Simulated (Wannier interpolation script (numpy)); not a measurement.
# How InBi turns charge current into spin current

InBi, cubic, space group F4̄3m (No. 216), with a = 6.767 Å. PBE with spin–orbit coupling in the unnamed code, Wannier interpolation from 4 × 4 × 4 to 80 × 80 × 80 k-points, with Fermi occupations at 300 K. σ^z_xy is the flow along x of spin along z, driven by a field along y. Values are in (ħ/e) S/cm and double in the other common unit, ħ/2e. In this cubic crystal one number holds for every such set of perpendicular axes, up to the sign.

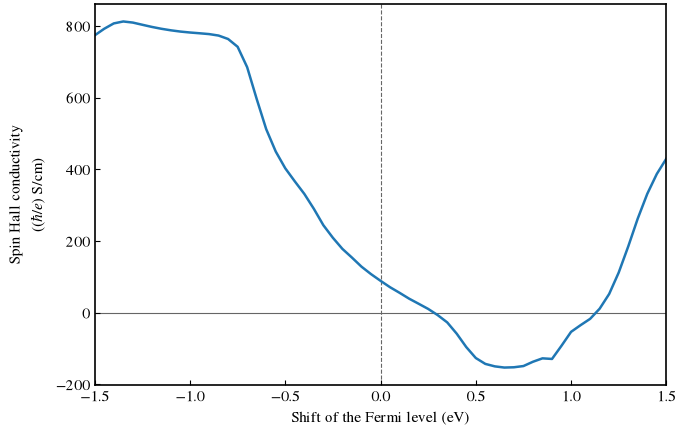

The spin Hall conductivity of the neutral crystal, at zero shift, is 89 (ħ/e) S/cm. A shift by up to 0.1 eV either way takes it anywhere between 55 and 128 (ħ/e) S/cm. The sign changes at about +0.30 and +1.15 eV. The curve lies farthest from zero at −1.35 eV, with 812 (ħ/e) S/cm. Other potentials or Wannier functions can move such values by a tenth or more. The horizontal axis shifts the Fermi level through fixed bands, a rough stand-in for doping or alloying. The sum holds the intrinsic contribution only, without scattering. The structure is taken as given: this run doesn't tell whether it is the form that the compound takes at room conditions.

Unless a measurement is named, the values are calculated.

Measured cost: 10 s on 2 threads of Arm Neoverse V2, shared host (Wannier interpolation script, sums over meshes up to 80×80×80, PBE, spin-orbit, InBi, 2 atoms, k-mesh 4×4×4, cutoff 760 eV). The earlier runs whose files it reads are not counted.
